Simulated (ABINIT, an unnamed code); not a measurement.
## W (Tungsten): vibrational entropy S against temperature, fitted and tested on a withheld row

System: W (Tungsten), 1 W in the cell, space group Im-3m. Cell as run: a = 2.758, b = 2.758, c = 2.758 Å, angles 109.5, 109.5, 109.5°, 1 atoms.

Method: DFT PBE, scalar-relativistic, plane waves, PseudoDojo norm-conserving pseudopotentials (ABINIT 10.8.3). Settings shared by all rows: cutoff 31 Ha, 12×12×12 k-mesh, nonlocal form Legendre, Gaussian occupations, smearing width 0.01 Ha, 6×6×6 q-mesh, DOS mesh 20×20×20. These meshes don't fix the electron-phonon coupling of W (Tungsten): λ on the q mesh runs from 0.26 to 0.39 with the way of summing, weak coupling throughout. λ is 0.29 by tetrahedra on the dense mesh and 0.29 by the unnamed code's sums without a broadening; neither is converged in the meshes. These are harmonic frequencies at zero temperature: anharmonic shifts and linewidths and thermal expansion are left out. Spin-orbit coupling is left out, which can matter for the heavy elements here. The cutoff lies under the value recommended for these files.

Harmonic thermodynamic functions per atom, summed over the density of states scaled to three modes an atom; melting is ignored.

Results; the value marked ? is withheld:

```csv
temperature (K),vibrational entropy S (J/mol-atom/K)
0,0.00
50,2.26
100,10.25
200,24.06
300,33.44
400,40.35
500,45.80
600,50.28
700,54.08
800,57.38
900,60.30
1000,?
```

Q: What vibrational entropy S should the row at temperature = 1000 K hold? Fit a suitable law to the other rows.

**Law.** At high temperature the harmonic entropy is S = 3R [ln(T/θ₀) + 1] + b/T², with kθ₀ the geometric mean of ħω, so S − 3R ln T is a straight line in 1/T² (3R = 24.943 J/(mol K), T in K). Only rows from 300 K up are used. In symbols, S − 3R ln T = c0 + c1 (10⁴/T²), with vibrational entropy S in J/mol-atom/K.

**Fit.** Least squares on 7 rows: the means are 0.0413953 for 10⁴/T² and -109.212 for S − 3R ln T; the sums about the means are Sxx = 0.00744136 and Sxy = 0.0407364. So c1 = Sxy/Sxx = 5.4743 and c0 = -109.212 − c1 × 0.0413953 = -109.438.

```csv
temperature (K),10⁴/T²,S − 3R ln T,computed,fit,computed − fit
300,0.11111,-108.8317,33.44,33.442,-0.002
400,0.0625,-109.0975,40.35,40.352,-0.002
500,0.04,-109.2135,45.80,45.794,0.006
600,0.027778,-109.2812,50.28,50.275,0.005
700,0.020408,-109.3262,54.08,54.080,0.000
800,0.015625,-109.3569,57.38,57.384,-0.004
900,0.012346,-109.3749,60.30,60.304,-0.004
```

The intercept is 3R (1 − ln θ₀), so θ₀ = exp(1 − c0/3R) = 219 K, or 152 cm⁻¹.

**Prediction.** At temperature = 1000 K, 10⁴/T² = 0.01, the fit gives S − 3R ln T = -109.3833, so the law predicts 62.920 J/mol-atom/K. The computed value is 62.92 J/mol-atom/K, within one unit of its last digit of the prediction. The row lies beyond the fitted rows, so this is an extrapolation.

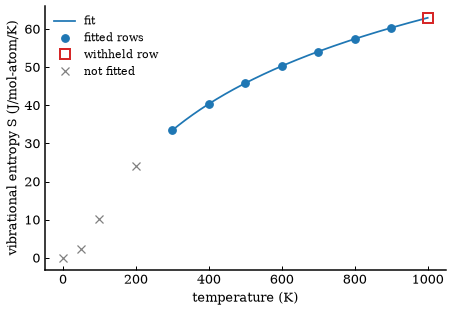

The rows, the fitted law and the withheld row.

Wall times in the study that this comes from, which may hold more runs than are used here (ABINIT, PBE, W, 1 atom, k-mesh 12×12×12, cutoff 31 Ha), on shared hosts:

| run | q-mesh | hardware | wall time |
| --- | --- | --- | --- |
| single point | – | 16 MPI ranks of Arm Neoverse V2 | 3.5 s |
| phonons by linear response | 6×6×6 | 16 MPI ranks of Arm Neoverse V2 | 18 min |
| phonon density of states | 6×6×6 | 1 thread of Arm Neoverse V2 | 0.68 s |

Each time is that of one step. Some steps read the files of earlier runs, which need not all be listed here.

[Host names and launcher messages were left out of these logs when they were recorded.]

[Logs are printed without paths, hosts, clocks, repeated set-up lines and the standing remarks that a program may print on its own settings, such as how far it seeks lower states.]

[Hosts, paths, dates, database ids (printed as entryN), source tags and the programs' standing remarks are cut or masked in the printed files.]
